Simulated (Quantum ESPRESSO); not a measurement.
**Grüneisen parameters and expansion of AlAs (F-43m)**

Which modes of AlAs drive its thermal expansion?

Experimental results on record:
- heat capacity C_P per formula unit 45.8 J/mol/K and bulk modulus 77 GPa near room temperature (given in “High-Throughput Prediction of Finite-Temperature Properties using the Quasi-Harmonic Approximation”, 2016, arXiv:1603.06924)

Calculated with Quantum ESPRESSO 7.5; DFT LDA, scalar-relativistic, plane waves, PseudoDojo norm-conserving pseudopotentials.

**1. The structure**

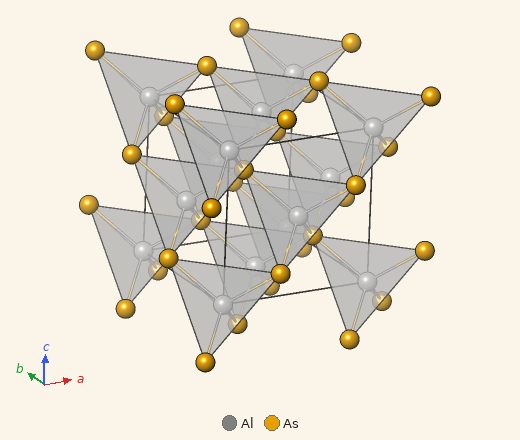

The cell as given, slightly off an axis (aluminium grey, arsenic orange). This picture shows the conventional cell, with its axes. Some periodic images of atoms are drawn too.

**2. A first coarse run**

A cheap single point shows whether the cell is a metal or an insulator and how far it is from rest; that sets the k-mesh and the occupations of what follows.

probe.in reads:

```
&control
   calculation = 'scf'
   prefix = 'x'
   outdir = './tmp'
   pseudo_dir = './pseudo'
   tprnfor = .true.
   tstress = .true.
   verbosity = 'high'
/
&system
   ibrav = 0
   nat = 2
   ntyp = 2
   ecutwfc = 80.0
   occupations = 'smearing'
   smearing = 'gaussian'
   degauss = 0.01
/
&electrons
   conv_thr = 1.0d-07
   mixing_beta = 0.7
   electron_maxstep = 100
/
ATOMIC_SPECIES
 Al     26.9815  Al.upf
 As     74.9216  As.upf
CELL_PARAMETERS angstrom
     0.000000000    2.830400000    2.830400000
     2.830400000    0.000000000    2.830400000
     2.830400000    2.830400000    0.000000000
ATOMIC_POSITIONS crystal
 Al     0.000000000   0.000000000   0.000000000
 As     0.250000000   0.250000000   0.250000000
K_POINTS automatic
 6 6 6 0 0 0
```

Launch:

```bash
$ OMP_NUM_THREADS=1 mpirun -n 8 pw.x -nk 8 -in probe.in > probe.out
```

The program printed:

```text
Program PWSCF v.7.5

     This program is part of the open-source Quantum ESPRESSO suite
     for quantum simulation of materials; please cite
         "P. Giannozzi et al., J. Phys.:Condens. Matter 21 395502 (2009);
         "P. Giannozzi et al., J. Phys.:Condens. Matter 29 465901 (2017);
         "P. Giannozzi et al., J. Chem. Phys. 152 154105 (2020);
     in publications or presentations arising from this work. More details at

     Message from routine setup:
     using ibrav=0 with symmetry is DISCOURAGED, use correct ibrav instead

     G-vector sticks info
     --------------------
     sticks:   dense  smooth     PW     G-vecs:    dense   smooth      PW
     Sum        1261    1261    367                29603    29603    4645

     Using Slab Decomposition

     bravais-lattice index     =            0
     lattice parameter (alat)  =       7.5642  a.u.
     unit-cell volume          =     306.0343 (a.u.)^3
     number of atoms/cell      =            2
     number of atomic types    =            2
     number of electrons       =        18.00
     number of Kohn-Sham states=           13
     kinetic-energy cutoff     =      80.0000  Ry
     charge density cutoff     =     320.0000  Ry
     scf convergence threshold =      1.0E-07
     mixing beta               =       0.7000
     number of iterations used =            8  plain     mixing
     Exchange-correlation= SLA  PW   NOGX NOGC
                           (   1   4   0   0   0   0   0)

     celldm(1)=   7.564177  celldm(2)=   0.000000  celldm(3)=   0.000000
     celldm(4)=   0.000000  celldm(5)=   0.000000  celldm(6)=   0.000000

     crystal axes: (cart. coord. in units of alat)
               a(1) = (   0.000000   0.707107   0.707107 )
               a(2) = (   0.707107   0.000000   0.707107 )
               a(3) = (   0.707107   0.707107   0.000000 )

     reciprocal axes: (cart. coord. in units 2 pi/alat)
               b(1) = ( -0.707107  0.707107  0.707107 )
               b(2) = (  0.707107 -0.707107  0.707107 )
               b(3) = (  0.707107  0.707107 -0.707107 )

     PseudoPot. # 1 for Al read from file:
     ./pseudo/Al.upf
     Pseudo is Norm-conserving + core correction, Zval =  3.0
     Using radial grid of 1854 points,  6 beta functions with:
                l(1) =   0
                l(2) =   0
                l(3) =   1
                l(4) =   1
                l(5) =   2
                l(6) =   2

     PseudoPot. # 2 for As read from file:
     ./pseudo/As.upf
     Pseudo is Norm-conserving + core correction, Zval = 15.0
     Using radial grid of 1326 points,  6 beta functions with:
                l(1) =   0
                l(2) =   0
                l(3) =   1
                l(4) =   1
                l(5) =   2
                l(6) =   2

     atomic species   valence    mass     pseudopotential
     Al                3.00    26.98150     Al( 1.00)
     As               15.00    74.92160     As( 1.00)

     24 Sym. Ops. (no inversion) found

                                    s                        frac. trans.

      isym =  1     identity

 cryst.   s( 1) = (     1          0          0      )
                  (     0          1          0      )
                  (     0          0          1      )

 cart.    s( 1) = (  1.0000000 -0.0000000  0.0000000 )
                  ( -0.0000000  1.0000000  0.0000000 )
                  ( -0.0000000  0.0000000  1.0000000 )

      isym =  2     180 deg rotation - cart. axis [0,0,1]

 cryst.   s( 2) = (     0          1         -1      )
                  (     1          0         -1      )
                  (     0          0         -1      )

 cart.    s( 2) = ( -1.0000000  0.0000000  0.0000000 )
                  (  0.0000000 -1.0000000  0.0000000 )
                  (  0.0000000 -0.0000000  1.0000000 )

      isym =  3     180 deg rotation - cart. axis [0,1,0]

 cryst.   s( 3) = (     0         -1          1      )
                  (     0         -1          0      )
                  (     1         -1          0      )

 cart.    s( 3) = ( -1.0000000 -0.0000000 -0.0000000 )
                  (  0.0000000  1.0000000 -0.0000000 )
                  (  0.0000000  0.0000000 -1.0000000 )

      isym =  4     180 deg rotation - cart. axis [1,0,0]

 cryst.   s( 4) = (    -1          0          0      )
                  (    -1          0          1      )
                  (    -1          1          0      )

 cart.    s( 4) = (  1.0000000  0.0000000 -0.0000000 )
                  ( -0.0000000 -1.0000000 -0.0000000 )
                  ( -0.0000000 -0.0000000 -1.0000000 )

      isym =  5     120 deg rotation - cart. axis [-1,-1,-1]

 cryst.   s( 5) = (     0          0          1      )
[...]
cart.    s( 5) = (  0.0000000  1.0000000 -0.0000000 )
[...]
isym =  6     120 deg rotation - cart. axis [-1,1,1]

 cryst.   s( 6) = (     1         -1          0      )
[...]
cart.    s( 6) = ( -0.0000000 -1.0000000 -0.0000000 )
[...]
isym =  7     120 deg rotation - cart. axis [1,1,-1]

 cryst.   s( 7) = (    -1          1          0      )
[...]
cart.    s( 7) = ( -0.0000000  1.0000000  0.0000000 )
[...]
isym =  8     120 deg rotation - cart. axis [1,-1,1]

 cryst.   s( 8) = (     0          0         -1      )
[...]
cart.    s( 8) = (  0.0000000 -1.0000000  0.0000000 )
[...]
isym =  9     120 deg rotation - cart. axis [1,1,1]

 cryst.   s( 9) = (     0          1          0      )
[...]
cart.    s( 9) = ( -0.0000000  0.0000000  1.0000000 )
[...]
isym = 10     120 deg rotation - cart. axis [-1,1,-1]

 cryst.   s(10) = (    -1          0          1      )
[...]
cart.    s(10) = (  0.0000000 -0.0000000  1.0000000 )
[...]
isym = 11     120 deg rotation - cart. axis [1,-1,-1]

 cryst.   s(11) = (     1          0         -1      )
[...]
cart.    s(11) = (  0.0000000  0.0000000 -1.0000000 )
[...]
isym = 12     120 deg rotation - cart. axis [-1,-1,1]

 cryst.   s(12) = (     0         -1          0      )
[...]
cart.    s(12) = ( -0.0000000 -0.0000000 -1.0000000 )
[...]
isym = 13     inv. 180 deg rotation - cart. axis [1,1,0]

 cryst.   s(13) = (     1          0         -1      )
[...]
cart.    s(13) = (  0.0000000 -1.0000000  0.0000000 )
[...]
1.0000   0.0000   0.0000   0.0000   0.0000

          k = 0.2357 0.0000-0.0000 (  3675 PWs)   bands (ev):

   -28.3079 -28.3072 -28.3072 -28.2958 -28.2954  -5.3079   4.2009   5.4697
     5.4697   9.4785  10.0400  11.8349  11.8349

     occupation numbers
     1.0000   1.0000   1.0000   1.0000   1.0000   1.0000   1.0000   1.0000
     1.0000   0.0000   0.0000   0.0000   0.0000

          k = 0.3536 0.1179-0.1179 (  3700 PWs)   bands (ev):

   -28.3078 -28.3068 -28.3067 -28.2958 -28.2953  -4.7598   2.3759   4.8137
     5.0249   9.2597  10.6677  11.7488  12.4332

     occupation numbers
     1.0000   1.0000   1.0000   1.0000   1.0000   1.0000   1.0000   1.0000
     1.0000   0.0000   0.0000   0.0000   0.0000

          k =-0.2357-0.4714 0.4714 (  3704 PWs)   bands (ev):

   -28.3075 -28.3067 -28.3065 -28.2957 -28.2953  -4.1545   0.9707   4.1249
     4.9913   9.1301  10.9545  12.0033  13.3002

     occupation numbers
     1.0000   1.0000   1.0000   1.0000   1.0000   1.0000   1.0000   1.0000
     1.0000   0.0000   0.0000   0.0000   0.0000

          k =-0.1179-0.3536 0.3536 (  3702 PWs)   bands (ev):

   -28.3073 -28.3068 -28.3067 -28.2955 -28.2955  -4.3198   1.3176   3.9196
     5.3742   9.4415  11.0417  11.6668  13.5967

     occupation numbers
     1.0000   1.0000   1.0000   1.0000   1.0000   1.0000   1.0000   1.0000
     1.0000   0.0000   0.0000   0.0000   0.0000

          k = 0.0000-0.2357 0.2357 (  3703 PWs)   bands (ev):

[...]
occupation numbers
[...]
k = 0.4714 0.0000-0.0000 (  3691 PWs)   bands (ev):

[...]
occupation numbers
[...]
k =-0.1179-0.5893 0.5893 (  3692 PWs)   bands (ev):

[...]
occupation numbers
[...]
k =-0.0000-0.4714 0.4714 (  3717 PWs)   bands (ev):

[...]
occupation numbers
[...]
k =-0.7071 0.0000 0.0000 (  3692 PWs)   bands (ev):

   -28.3084 -28.3058 -28.3058 -28.2962 -28.2948  -3.7201   0.8101   4.0807
     4.0807   7.6019   8.4627  16.4504  16.4504

     occupation numbers
     1.0000   1.0000   1.0000   1.0000   1.0000   1.0000   1.0000   1.0000
     1.0000   0.0000   0.0000   0.0000   0.0000

          k =-0.2357-0.4714 0.7071 (  3694 PWs)   bands (ev):

   -28.3077 -28.3066 -28.3063 -28.2958 -28.2952  -4.2074   1.5903   3.5204
     4.6015   9.8537  10.7153  11.3380  14.1094

     occupation numbers
     1.0000   1.0000   1.0000   1.0000   1.0000   1.0000   1.0000   1.0000
     1.0000   0.0000   0.0000   0.0000   0.0000

          k =-0.1179-0.3536 0.5893 (  3698 PWs)   bands (ev):

   -28.3073 -28.3069 -28.3060 -28.2957 -28.2952  -3.8539   1.1168   3.0632
     4.2203  10.1190  10.7568  12.8851  13.5940

     occupation numbers
     1.0000   1.0000   1.0000   1.0000   1.0000   1.0000   1.0000   1.0000
     1.0000   0.0000   0.0000   0.0000   0.0000

          k =-0.7071 0.2357 0.0000 (  3700 PWs)   bands (ev):

   -28.3078 -28.3064 -28.3058 -28.2960 -28.2950  -3.6967   1.0499   3.3051
     3.5542   9.3506  10.2946  13.2929  14.0059

     occupation numbers
     1.0000   1.0000   1.0000   1.0000   1.0000   1.0000   1.0000   1.0000
     1.0000   0.0000   0.0000   0.0000   0.0000

     the Fermi energy is     6.8684 ev

!    total energy              =    -216.74324414 Ry
     estimated scf accuracy    <          2.4E-09 Ry
     smearing contrib. (-TS)   =      -0.00000000 Ry
     internal energy E=F+TS    =    -216.74324414 Ry

     The total energy is F=E-TS. E is the sum of the following terms:
     one-electron contribution =    -135.68647187 Ry
     hartree contribution      =      74.97152367 Ry
     xc contribution           =     -48.98956989 Ry
     ewald contribution        =    -107.03872604 Ry

     convergence has been achieved in   6 iterations

     Forces acting on atoms (cartesian axes, Ry/au):

     atom    1 type  1   force =     0.00000000    0.00000000    0.00000000
     atom    2 type  2   force =    -0.00000000    0.00000000    0.00000000
     The non-local contrib.  to forces
     atom    1 type  1   force =    -0.00000000   -0.00000000   -0.00000000
     atom    2 type  2   force =     0.00000000    0.00000000    0.00000000
     The ionic contribution  to forces
     atom    1 type  1   force =     0.00000000    0.00000000    0.00000000
     atom    2 type  2   force =     0.00000000   -0.00000000    0.00000000
     The local contribution  to forces
     atom    1 type  1   force =     0.00000000    0.00000000    0.00000000
     atom    2 type  2   force =    -0.00000000   -0.00000000   -0.00000000
     The core correction contribution to forces
     atom    1 type  1   force =     0.00000000   -0.00000000   -0.00000000
     atom    2 type  2   force =    -0.00000000   -0.00000000   -0.00000000
     The Hubbard contrib.    to forces
     atom    1 type  1   force =     0.00000000    0.00000000    0.00000000
     atom    2 type  2   force =     0.00000000    0.00000000    0.00000000
     The SCF correction term to forces
     atom    1 type  1   force =     0.00000000   -0.00000000   -0.00000000
     atom    2 type  2   force =     0.00000000    0.00000000   -0.00000000

     Total force =     0.000000     Total SCF correction =     0.000000

     Computing stress (Cartesian axis) and pressure

          total   stress  (Ry/bohr**3)                   (kbar)     P=      -15.22
  -0.00010346  -0.00000000  -0.00000000          -15.22       -0.00       -0.00
  -0.00000000  -0.00010346  -0.00000000           -0.00      -15.22       -0.00
  -0.00000000  -0.00000000  -0.00010346           -0.00       -0.00      -15.22

     kinetic stress (kbar)  49257.18      0.00      0.00
                                0.00  49257.18      0.00
                                0.00      0.00  49257.18

     local   stress (kbar)  -4012.92      0.00      0.00
                                0.00  -4012.92      0.00
                                0.00      0.00  -4012.92

     nonloc. stress (kbar) -34620.76      0.00      0.00
                               -0.00 -34620.76      0.00
                                0.00      0.00 -34620.76

     hartree stress (kbar)  12012.48      0.00      0.00
                                0.00  12012.48      0.00
                                0.00      0.00  12012.48

     exc-cor stress (kbar)   7138.14      0.00      0.00
                                0.00   7138.14      0.00
                                0.00      0.00   7138.14

     corecor stress (kbar) -12638.82      0.00      0.00
                                0.00 -12638.82      0.00
                                0.00      0.00 -12638.82

     ewald   stress (kbar) -17150.52      0.00     -0.00
                                0.00 -17150.52      0.00
                               -0.00      0.00 -17150.52

     hubbard stress (kbar)      0.00      0.00      0.00
                                0.00      0.00      0.00
                                0.00      0.00      0.00

     DFT-D   stress (kbar)      0.00      0.00      0.00
[...]
XDM     stress (kbar)      0.00      0.00      0.00
[...]
dft-nl  stress (kbar)      0.00      0.00      0.00
                                0.00      0.00      0.00
                                0.00      0.00      0.00

     TS-vdW  stress (kbar)      0.00      0.00      0.00
                                0.00      0.00      0.00
                                0.00      0.00      0.00

     MDB     stress (kbar)      0.00      0.00      0.00
                                0.00      0.00      0.00
                                0.00      0.00      0.00

     3D-RISM stress (kbar)      0.00      0.00      0.00
                                0.00      0.00      0.00
                                0.00      0.00      0.00

     Writing all to output data dir ./tmp/x.save/ :
     XML data file, charge density, pseudopotentials, collected wavefunctions

   JOB DONE.
```

Elapsed: 2.4 s, on 8 MPI ranks of Arm Neoverse V1, shared host.

Numbers from this step:

* volume per atom: 22.67 Å³
* pressure: -1.522 GPa
* gap on the k-mesh: 1.349 eV

The start is under -1.5 GPa at this level and looks like an insulator or semiconductor on this mesh.

(Part 1 of 8 ends here.)

[Logs are printed without paths, hosts, clocks, repeated set-up lines and the standing remarks that a program may print on its own settings, such as how far it seeks lower states.]

[Hosts, paths, dates, database ids (printed as entryN), source tags and the programs' standing remarks are cut or masked in the printed files.]

[A step with changed settings may run another functional than the one named; its input shows which.]

[Of the runs on displaced cells, only some may be shown.]
